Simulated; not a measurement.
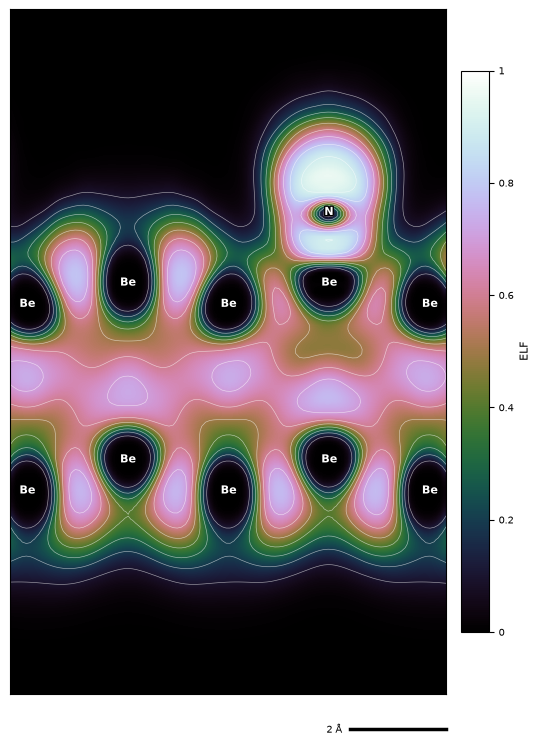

Figure. Be$_{24}$N (slab). ELF on the (11̄0) plane of the calculation cell, a cut from vacuum to vacuum.

A point of a scan over the structure, not its minimum; not relaxed (largest force 1.3 eV/Å); computed without spin polarisation.

All numbers below come from DFT LDA, scalar-relativistic, plane waves, PAW.

> What does the map show?

- The section cuts through Be and N sites.
- Atoms just off the plane (Be, 0.9 Å away) can leave unmarked features too.
- Be–N (1.46 Å): the ELF peaks at about 0.90 between the atoms.
- The ELF also peaks beside N, away from the bonds: lone-pair regions.

> Does the calculation give a band gap?

It is gapless in this calculation (a metal or semimetal).

The LDA relaxation behind this (25 atoms in its input) took 89 s of wall time on 4 threads of Arm Neoverse N1, with a peak memory of 1.1 GiB. The host was shared, so the time is rough. The program was a development build.
